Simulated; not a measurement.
# C₂ (singlet): wave-function methods side by side at distance C1–C2 = 2.351 Å, 6-31G

Aim: climb from Hartree-Fock through coupled cluster and multireference methods for C₂ (singlet) at one geometry and basis, and see what each rung misses.

The runs use an electronic-structure code, Gaussian basis; 6-31G, core rule «outside noble gas», up to 2 orbitals frozen.

To be run: UHF; CCSD(T) on RHF; CCSD(T) on UHF; BCCD(T) on RHF; CISD; CCSDT(Q) on RHF; CCSDT(Q) on UHF; CISDTQ; CCSDTQ on RHF; CASSCF and MRCISD+Q, 2 electrons in 2 orbitals; CASSCF and NEVPT2, 2 electrons in 2 orbitals; CASSCF and MRCISD+Q, 8 electrons in 8 orbitals; CASSCF and NEVPT2, 8 electrons in 8 orbitals; Full CI; Full CI in the symmetry of the determinant.

33 further runs of the same task are left out: 6 for a known fault of the program, 25 that didn't finish, 2 set aside as unsound or not needed.

## 1. The system

The geometry derives from a PBE0/def2-TZVP stationary point (not a proven minimum). One bond is set to the value named and the two fragments are kept rigid.

2 atoms, charge 0, spin multiplicity 1.

Atoms are counted from 1 here; the program's logs count them from 0.

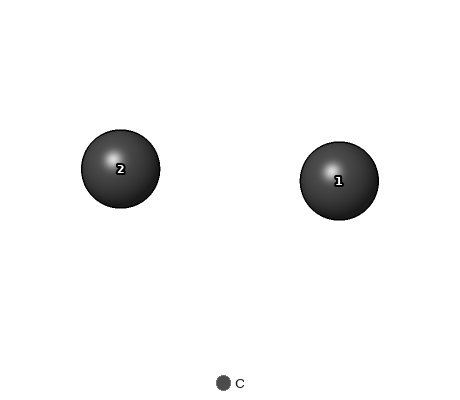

The structure; carbon dark grey; atoms are numbered from 1 in the order of the file.

In the tables R marks a restricted determinant and U an unrestricted one; 'pair' is the active space of 2 electrons in 2 orbitals; 'valence' is the active space of 8 electrons in 8 orbitals; energies count from the table's Hartree-Fock row.

## 2. UHF

Contents of in.yaml:

```yaml
crystal:
  periodic: [false, false, false]
  atoms:
    - {symbol: C, position_ang: [0.000000, 0.000000, 0.000000]}
    - {symbol: C, position_ang: [0.000000, 0.000000, 2.351000]}
basis:
  gaussian: {orbitals: 6-31G}
magnetization: {spin_polarized: true, initial_magnetization: 0}
hamiltonian: {xc: hf}
output: {orbitals: {seedname: orbitals}}
```

Launch:

```sh
dft run in.yaml --threads 1 --pin off --events-out ev --progress --plain --max-ram 2393MiB
```

What it wrote:

```text
Functional definition: HF
  name "HF"
  cite "Fock, Z. Phys. 61, 126 (1930) doi:10.1007/BF01340294"
  parent pbe
  exchange = exact_x
  correlation = 0
254 factors; integrals over basis functions are off by at most 1.3e-4 eV
mean field evaluation 1: about -2045.0140 eV, gradient 3.4e0 eV
mean field evaluation 2: about -2045.0138 eV, gradient 3.4e0 eV
mean field evaluation 4: about -2045.1474 eV, gradient 2.5e-1 eV
mean field evaluation 8: about -2045.1479 eV, gradient 4.6e-5 eV
mean field evaluation 16: about -2050.0074 eV, gradient 3.0e0 eV
mean field evaluation 32: about -2050.5153 eV, gradient 1.1e-1 eV
mean field evaluation 64: about -2049.0539 eV, gradient 2.3e-3 eV
mean field evaluation 96: about -2050.5161 eV, gradient 3.9e-3 eV
mean field evaluation 128: about -2050.4996 eV, gradient 5.7e-2 eV
mean field evaluation 160: about -2050.3730 eV, gradient 3.0e-1 eV
mean field evaluation 192: about -2050.3114 eV, gradient 2.8e0 eV
mean field evaluation 224: about -2050.3170 eV, gradient 6.3e-2 eV
mean field evaluation 256: about -2044.8144 eV, gradient 2.4e0 eV
mean field -2050.51613883 eV, -75.3550782124 hartree, gradient 3.7e-6 eV, S^2 2.011802; 8 other end points of the search recorded, 0 dependent functions left out
reference -2050.51613883 eV, -75.3550782124 hartree; 6, 6 occupied and 12, 12 virtual orbitals, 254 factors
Total energy: -2050.51613883 eV, -75.3550782124 hartree
```

Run time: 0.45 s. Hardware: 1 thread of Arm Neoverse V1, shared host.

From the report: ⟨S²⟩ of the determinant 2.012 (pure singlet: 0.00). The determinant is far from a pure spin state, so its energy mixes those of several spin states (harmless only where they are near-degenerate, as at dissociation).

The unrestricted solution breaks the spin symmetry, so the restricted determinant is unstable here.

## 3. CCSD(T) on RHF

Contents of in.yaml:

```yaml
crystal:
  periodic: [false, false, false]
  atoms:
    - {symbol: C, position_ang: [0.000000, 0.000000, 0.000000]}
    - {symbol: C, position_ang: [0.000000, 0.000000, 2.351000]}
basis:
  gaussian: {orbitals: 6-31G}
magnetization: {spin_polarized: false}
correlation: {method: ccsd_t, electrons: outside_noble_gas}
output: {forces: true}
```

The command is unchanged.

What it wrote, cut to the lines that bear on the results:

```text
Functional definition: HF
  name "HF"
  cite "Fock, Z. Phys. 61, 126 (1930) doi:10.1007/BF01340294"
  parent pbe
[...]
254 factors; integrals over basis functions are off by at most 1.3e-4 eV
[...]
mean field -2046.26283510 eV, -75.1987721831 hartree, gradient 3.6e-10 eV, S^2 0.000000; 14 other end points of the search recorded, 0 dependent functions left out; unrestricted orbitals would lower it
[...]
determinant -2046.26283510 eV, -75.1987721831 hartree, with singles and doubles -2049.55096090 eV, -75.3196085776 hartree
determinant -2045.17337651 eV, -75.1587353183 hartree, with singles and doubles -2048.44287872 eV, -75.2788873086 hartree
determinant -2045.14787707 eV, -75.1577982311 hartree, with singles and doubles -2052.49255787 eV, -75.4277102724 hartree
determinant -2042.96190349 eV, -75.0774651841 hartree, with singles and doubles -2046.24961963 eV, -75.1982865236 hartree
unrestricted determinant -2050.51613883 eV, -75.3550782123 hartree, S^2 2.0118
2 core orbitals not correlated: weight in the atoms' cores, before any rotation towards them, 1.000 or more for the frozen orbitals, at most 0.000 for the correlated occupied ones
reference -2045.14787707 eV, -75.1577982311 hartree; 4, 4 occupied and 12, 12 virtual orbitals, 254 factors
second order -7.46098915 eV of doubles, -0.00000000 eV of singles
cycle   1  -5.86660934 eV  change   -9.2e-1 eV  update   1.2e-1
[...]
cycle  27  -7.53941676 eV  change    3.6e-6 eV  update   4.6e-7
perturbative correction -0.62345282 eV, -0.0229114687 hartree
WARN: the results are in doubt because among natural orbitals full CI differs from the method by -0.082 eV
[...]
Total energy: -2053.31074665 eV, -75.4577781554 hartree
Atom 0 at     0.000000     0.000000     0.000000 Å, force     0.000000     0.000000     0.495747 eV/Å
Atom 1 at     0.000000     0.000000     2.351000 Å, force    -0.000000    -0.000000    -0.495747 eV/Å
Dipole moment:    -0.000000     0.000000    -0.000000 e Å
In doubt: among natural orbitals full CI differs from the method by -0.082 eV
```

Wall time 1.1 s (1 thread of Arm Neoverse V1, shared host).

From the report: correlation -8.1629 eV; T1 0.035; largest double amplitude 0.55. Mind the lines of doubt at the end of the log.

## 4. CCSD(T) on UHF

Edit in.yaml of step 3 so:

```diff
@@ -7,3 +7,3 @@
   gaussian: {orbitals: 6-31G}
-magnetization: {spin_polarized: false}
+magnetization: {spin_polarized: true, initial_magnetization: 0}
 correlation: {method: ccsd_t, electrons: outside_noble_gas}
```

Launched as before.

What it wrote, cut to the lines that bear on the results:

```text
Functional definition: HF
  name "HF"
  cite "Fock, Z. Phys. 61, 126 (1930) doi:10.1007/BF01340294"
  parent pbe
[...]
254 factors; integrals over basis functions are off by at most 1.3e-4 eV
[...]
mean field -2050.51613883 eV, -75.3550782124 hartree, gradient 8.2e-7 eV, S^2 2.011801; 45 other end points of the search recorded, 0 dependent functions left out
determinant -2050.51613883 eV, -75.3550782124 hartree, with singles and doubles -2052.76767422 eV, -75.4378206117 hartree
determinant -2050.44803973 eV, -75.3525756164 hartree, with singles and doubles -2052.63356691 eV, -75.4328922588 hartree
determinant -2050.31706641 eV, -75.3477624356 hartree, with singles and doubles -2052.92106253 eV, -75.4434575283 hartree
determinant -2050.26391200 eV, -75.3458090474 hartree, with singles and doubles -2052.84742063 eV, -75.4407512383 hartree
[...]
determinant -2047.02039078 eV, -75.2266118409 hartree, with no singles and doubles
determinant -2047.02037354 eV, -75.2266112075 hartree, with no singles and doubles
[...]
2 core orbitals not correlated: weight in the atoms' cores, before any rotation towards them, 1.000 or more for the frozen orbitals, at most 0.000 for the correlated occupied ones
reference -2050.31706641 eV, -75.3477624356 hartree; 4, 4 occupied and 12, 12 virtual orbitals, 254 factors
second order -1.48179550 eV of doubles, -0.00000000 eV of singles
cycle   1  -2.65122253 eV  change    7.5e-7 eV  update   5.0e-6
[...]
cycle   6  -2.65123813 eV  change   -1.3e-6 eV  update   7.7e-7
perturbative correction -0.09619188 eV, -0.0035349863 hartree
[...]
Total energy: -2053.06449641 eV, -75.4487286260 hartree
Atom 0 at     0.000000     0.000000     0.000000 Å, force    -0.000000     0.000000     1.684633 eV/Å
Atom 1 at     0.000000     0.000000     2.351000 Å, force     0.000000    -0.000000    -1.684633 eV/Å
Dipole moment:    -0.000000     0.000000     0.000000 e Å
```

Run time: 13 s. Hardware: 1 thread of Arm Neoverse V1, shared host.

From the report: ⟨S²⟩ of the determinant 1.788 (pure singlet: 0.00); correlation -2.7474 eV; T1 0.072; largest double amplitude 0.26. The determinant is far from a pure spin state, so its energy mixes those of several spin states (harmless only where they are near-degenerate, as at dissociation).

## 5. BCCD(T) on RHF

Contents of in.yaml:

```yaml
crystal:
  periodic: [false, false, false]
  atoms:
    - {symbol: C, position_ang: [0.000000, 0.000000, 0.000000]}
    - {symbol: C, position_ang: [0.000000, 0.000000, 2.351000]}
basis:
  gaussian: {orbitals: 6-31G}
magnetization: {spin_polarized: false}
correlation: {method: bccd_t, electrons: outside_noble_gas}
```

Launched as before.

What it wrote, cut to the lines that bear on the results:

```text
Functional definition: HF
  name "HF"
  cite "Fock, Z. Phys. 61, 126 (1930) doi:10.1007/BF01340294"
  parent pbe
[...]
254 factors; integrals over basis functions are off by at most 1.3e-4 eV
[...]
mean field -2046.26283510 eV, -75.1987721831 hartree, gradient 3.6e-10 eV, S^2 0.000000; 14 other end points of the search recorded, 0 dependent functions left out; unrestricted orbitals would lower it
[...]
determinant -2046.26283510 eV, -75.1987721831 hartree, with singles and doubles -2049.55096090 eV, -75.3196085776 hartree
determinant -2045.17337651 eV, -75.1587353183 hartree, with singles and doubles -2048.44287872 eV, -75.2788873086 hartree
determinant -2045.14787707 eV, -75.1577982311 hartree, with singles and doubles -2052.49255787 eV, -75.4277102724 hartree
determinant -2042.96190349 eV, -75.0774651841 hartree, with singles and doubles -2046.24961963 eV, -75.1982865236 hartree
unrestricted determinant -2050.51613883 eV, -75.3550782123 hartree, S^2 2.0118
2 core orbitals not correlated: weight in the atoms' cores, before any rotation towards them, 1.000 or more for the frozen orbitals, at most 0.000 for the correlated occupied ones
reference -2045.14787707 eV, -75.1577982311 hartree; 4, 4 occupied and 12, 12 virtual orbitals, 254 factors
second order -7.46098915 eV of doubles, -0.00000000 eV of singles
cycle   1  -5.93676233 eV  change   -9.9e-1 eV  update   1.2e-1
[...]
cycle  23  -7.50885964 eV  change    1.9e-6 eV  update   1.4e-6
perturbative correction -0.68890975 eV, -0.0253169663 hartree
WARN: these amplitudes may be one of several solutions (largest doubles amplitude 0.56, level shift 6.33 eV)
Total energy: -2053.34564645 eV, -75.4590606994 hartree
```

Wall time 1.6 s (1 thread of Arm Neoverse V1, shared host).

From the report: correlation -8.1978 eV; largest double amplitude 0.56. The report flags that the cluster equations may have other roots.

## 6. CISD

Contents of in.yaml:

```yaml
crystal:
  periodic: [false, false, false]
  atoms:
    - {symbol: C, position_ang: [0.000000, 0.000000, 0.000000]}
    - {symbol: C, position_ang: [0.000000, 0.000000, 2.351000]}
basis:
  gaussian: {orbitals: 6-31G}
correlation: {active_space: {ras: {orbitals: [4, 0, 12], electrons: 8, max_holes: 2, max_particles: 2}, fixed_orbitals: true}}
```

Same command.

What it wrote, cut to the lines that bear on the results:

```text
Functional definition: HF
  name "HF"
  cite "Fock, Z. Phys. 61, 126 (1930) doi:10.1007/BF01340294"
  parent pbe
[...]
254 factors; integrals over basis functions are off by at most 1.3e-4 eV
[...]
mean field -2046.26283510 eV, -75.1987721831 hartree, gradient 3.6e-10 eV, S^2 0.000000; 13 other end points of the search recorded, 0 dependent functions left out
reference -2046.26283510 eV, -75.1987721831 hartree; 6, 6 occupied and 12, 12 virtual orbitals, 254 factors
state -2051.24285989 eV, -75.3817847185 hartree
Total energy: -2051.24285989 eV, -75.3817847185 hartree
```

It took 0.43 s on 1 thread of Arm Neoverse V1, shared host.

From the report: 889 determinants.

## 7. CCSDT(Q) on RHF

Contents of in.yaml:

```yaml
crystal:
  periodic: [false, false, false]
  atoms:
    - {symbol: C, position_ang: [0.000000, 0.000000, 0.000000]}
    - {symbol: C, position_ang: [0.000000, 0.000000, 2.351000]}
basis:
  gaussian: {orbitals: 6-31G}
magnetization: {spin_polarized: false}
correlation: {method: ccsdt_q, electrons: outside_noble_gas}
```

The command is unchanged.

What it wrote, cut to the lines that bear on the results:

```text
Functional definition: HF
  name "HF"
  cite "Fock, Z. Phys. 61, 126 (1930) doi:10.1007/BF01340294"
  parent pbe
[...]
401 factors; integrals over basis functions are off by at most 3.5e-8 eV
[...]
mean field -2046.26289906 eV, -75.1987745337 hartree, gradient 5.4e-10 eV, S^2 0.000000; 14 other end points of the search recorded, 0 dependent functions left out; unrestricted orbitals would lower it
[...]
determinant -2046.26289906 eV, -75.1987745337 hartree, with singles and doubles -2049.55112674 eV, -75.3196146719 hartree
determinant -2045.17346519 eV, -75.1587385773 hartree, with singles and doubles -2048.44298459 eV, -75.2788911992 hartree
determinant -2045.14791183 eV, -75.1577995086 hartree, with singles and doubles -2052.49251512 eV, -75.4277087014 hartree
determinant -2042.96201539 eV, -75.0774692963 hartree, with singles and doubles -2046.24975147 eV, -75.1982913687 hartree
unrestricted determinant -2050.51616691 eV, -75.3550792440 hartree, S^2 2.0118
2 core orbitals not correlated: weight in the atoms' cores, before any rotation towards them, 1.000 or more for the frozen orbitals, at most 0.000 for the correlated occupied ones
reference -2045.14791183 eV, -75.1577995086 hartree; 4, 4 occupied and 12, 12 virtual orbitals, 401 factors
second order -7.46104682 eV of doubles, -0.00000000 eV of singles
cycle   1  -5.86662369 eV  change   -9.2e-1 eV  update   1.3e-1
[...]
cycle  43  -7.98418081 eV  change    8.7e-8 eV  update   2.2e-7
perturbative correction -0.09753660 eV, -0.0035844041 hartree
WARN: these amplitudes may be one of several solutions (largest doubles amplitude 0.58, level shift 6.33 eV)
Total energy: -2053.22962924 eV, -75.4547971457 hartree
```

Wall time 2.6 s (1 thread of Arm Neoverse V1, shared host).

From the report: correlation -8.0817 eV; T1 0.033; largest double amplitude 0.58. The report flags that the cluster equations may have other roots.

## 8. CCSDT(Q) on UHF

Edit in.yaml of step 7 so:

```diff
@@ -7,3 +7,3 @@
   gaussian: {orbitals: 6-31G}
-magnetization: {spin_polarized: false}
+magnetization: {spin_polarized: true, initial_magnetization: 0}
 correlation: {method: ccsdt_q, electrons: outside_noble_gas}
```

Same command.

What it wrote, cut to the lines that bear on the results:

```text
Functional definition: HF
  name "HF"
  cite "Fock, Z. Phys. 61, 126 (1930) doi:10.1007/BF01340294"
  parent pbe
[...]
401 factors; integrals over basis functions are off by at most 3.5e-8 eV
[...]
mean field -2050.51616691 eV, -75.3550792440 hartree, gradient 1.4e-6 eV, S^2 2.011799; 43 other end points of the search recorded, 0 dependent functions left out
determinant -2050.51616691 eV, -75.3550792440 hartree, with singles and doubles -2052.76771969 eV, -75.4378222825 hartree
determinant -2050.44807339 eV, -75.3525768536 hartree, with singles and doubles -2052.63360490 eV, -75.4328936552 hartree
determinant -2050.31709680 eV, -75.3477635527 hartree, with singles and doubles -2052.92108510 eV, -75.4434583576 hartree
determinant -2050.26394042 eV, -75.3458100917 hartree, with singles and doubles -2052.84742231 eV, -75.4407512999 hartree
[...]
determinant -2047.49526940 eV, -75.2440633085 hartree, with no singles and doubles
determinant -2047.47873379 eV, -75.2434556357 hartree, with no singles and doubles
determinant -2047.30109375 eV, -75.2369274846 hartree, with no singles and doubles
determinant -2047.02045845 eV, -75.2266143278 hartree, with no singles and doubles
determinant -2045.90022695 eV, -75.1854465796 hartree, with singles and doubles -2052.37547774 eV, -75.4234076570 hartree
2 core orbitals not correlated: weight in the atoms' cores, before any rotation towards them, 1.000 or more for the frozen orbitals, at most 0.000 for the correlated occupied ones
reference -2050.31709680 eV, -75.3477635527 hartree; 4, 4 occupied and 12, 12 virtual orbitals, 401 factors
second order -1.48180138 eV of doubles, -0.00000000 eV of singles
cycle   1  -1.96224209 eV  change   -4.8e-1 eV  update   7.4e-2
[...]
cycle  90  -2.85427685 eV  change   -7.2e-7 eV  update   3.1e-7
perturbative correction -0.02809755 eV, -0.0010325659 hartree
Total energy: -2053.19947121 eV, -75.4536888582 hartree
```

Run time: 19 s. Hardware: 1 thread of Arm Neoverse V1, shared host.

From the report: ⟨S²⟩ of the determinant 1.788 (pure singlet: 0.00); correlation -2.8824 eV; T1 0.094; largest double amplitude 0.35. The determinant is far from a pure spin state, so its energy mixes those of several spin states (harmless only where they are near-degenerate, as at dissociation).

## 9. CISDTQ

Contents of in.yaml:

```yaml
crystal:
  periodic: [false, false, false]
  atoms:
    - {symbol: C, position_ang: [0.000000, 0.000000, 0.000000]}
    - {symbol: C, position_ang: [0.000000, 0.000000, 2.351000]}
basis:
  gaussian: {orbitals: 6-31G}
correlation: {active_space: {ras: {orbitals: [4, 0, 12], electrons: 8, max_holes: 4, max_particles: 4}, fixed_orbitals: true}}
```

Launched as before.

What it wrote, cut to the lines that bear on the results:

```text
Functional definition: HF
  name "HF"
  cite "Fock, Z. Phys. 61, 126 (1930) doi:10.1007/BF01340294"
  parent pbe
[...]
254 factors; integrals over basis functions are off by at most 1.3e-4 eV
[...]
mean field -2046.26283510 eV, -75.1987721831 hartree, gradient 3.6e-10 eV, S^2 0.000000; 13 other end points of the search recorded, 0 dependent functions left out
reference -2046.26283510 eV, -75.1987721831 hartree; 6, 6 occupied and 12, 12 virtual orbitals, 254 factors
state -2053.10751021 eV, -75.4503093539 hartree
Total energy: -2053.10751021 eV, -75.4503093539 hartree
```

Run time: 1.9 s. Hardware: 1 thread of Arm Neoverse V1, shared host.

From the report: 71,207 determinants.

## 10. CCSDTQ on RHF

Contents of in.yaml:

```yaml
crystal:
  periodic: [false, false, false]
  atoms:
    - {symbol: C, position_ang: [0.000000, 0.000000, 0.000000]}
    - {symbol: C, position_ang: [0.000000, 0.000000, 2.351000]}
basis:
  gaussian: {orbitals: 6-31G}
magnetization: {spin_polarized: false}
correlation: {method: ccsdtq, electrons: outside_noble_gas}
```

Same command.

What it wrote, cut to the lines that bear on the results:

```text
Functional definition: HF
  name "HF"
  cite "Fock, Z. Phys. 61, 126 (1930) doi:10.1007/BF01340294"
  parent pbe
[...]
401 factors; integrals over basis functions are off by at most 3.5e-8 eV
[...]
mean field -2046.26289906 eV, -75.1987745337 hartree, gradient 5.4e-10 eV, S^2 0.000000; 14 other end points of the search recorded, 0 dependent functions left out; unrestricted orbitals would lower it
[...]
determinant -2046.26289906 eV, -75.1987745337 hartree, with singles and doubles -2049.55112674 eV, -75.3196146719 hartree
determinant -2045.17346519 eV, -75.1587385773 hartree, with singles and doubles -2048.44298459 eV, -75.2788911992 hartree
determinant -2045.14791183 eV, -75.1577995086 hartree, with singles and doubles -2052.49251512 eV, -75.4277087014 hartree
determinant -2042.96201539 eV, -75.0774692963 hartree, with singles and doubles -2046.24975147 eV, -75.1982913687 hartree
unrestricted determinant -2050.51616691 eV, -75.3550792440 hartree, S^2 2.0118
2 core orbitals not correlated: weight in the atoms' cores, before any rotation towards them, 1.000 or more for the frozen orbitals, at most 0.000 for the correlated occupied ones
reference -2045.14791183 eV, -75.1577995086 hartree; 4, 4 occupied and 12, 12 virtual orbitals, 401 factors
second order -7.46104682 eV of doubles, -0.00000000 eV of singles
cycle   1  -5.86662178 eV  change   -9.2e-1 eV  update   1.3e-1
[...]
cycle  66  -8.07119671 eV  change   -6.6e-8 eV  update   2.0e-7
WARN: these amplitudes may be one of several solutions (largest doubles amplitude 0.58, level shift 6.33 eV)
Total energy: -2053.21910854 eV, -75.4544105168 hartree
```

It took 15 s on 1 thread of Arm Neoverse V1, shared host.

From the report: correlation -8.0712 eV; T1 0.033; largest double amplitude 0.58. The report flags that the cluster equations may have other roots.

(Part 1 of 2 ends here.)
